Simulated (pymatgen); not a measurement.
# CaAl₂Si₂H₄O₁₀: X-ray powder diffraction

CaAl₂Si₂H₄O₁₀ is orthorhombic, space group Cmcm (No. 63). This is a computed pattern, not a measured one: kinematic X-ray intensities for X-rays of 0.1173 Å from 0° to 3°, with the atoms at rest and neutral spherical atoms. Lines under 0.5 % of the strongest are left out.

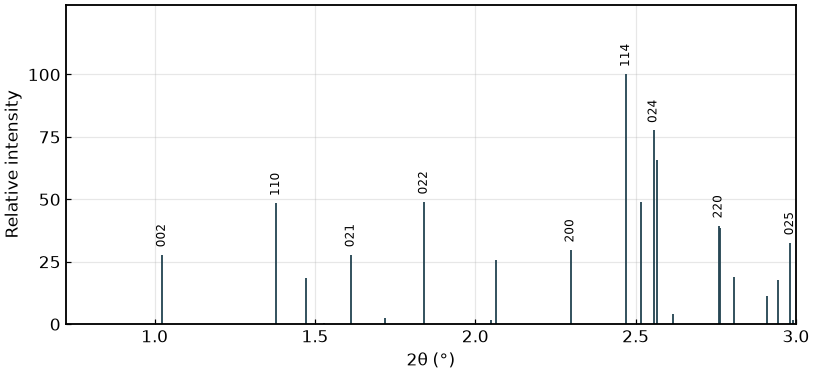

## Read from the plot

1. What d belongs to the highest line, at 2θ = 2.47°?
2. Where would the line at 2.98° stand with Cu Kα radiation (1.54184 Å)?

## Answers

1. d = λ / (2 sin θ) = 0.1173 / (2 × sin 1.235°) = 2.721 Å; the planes are (114).
2. The spacing stays at 2.253 Å, so sin θ = 1.54184 / (2 × 2.253) = 0.3422 and 2θ = 40.0°.

Run time: 2 s on 1 thread of Arm Neoverse N1, shared host (pymatgen, X-ray powder pattern, CaAl2Si2H4O10).
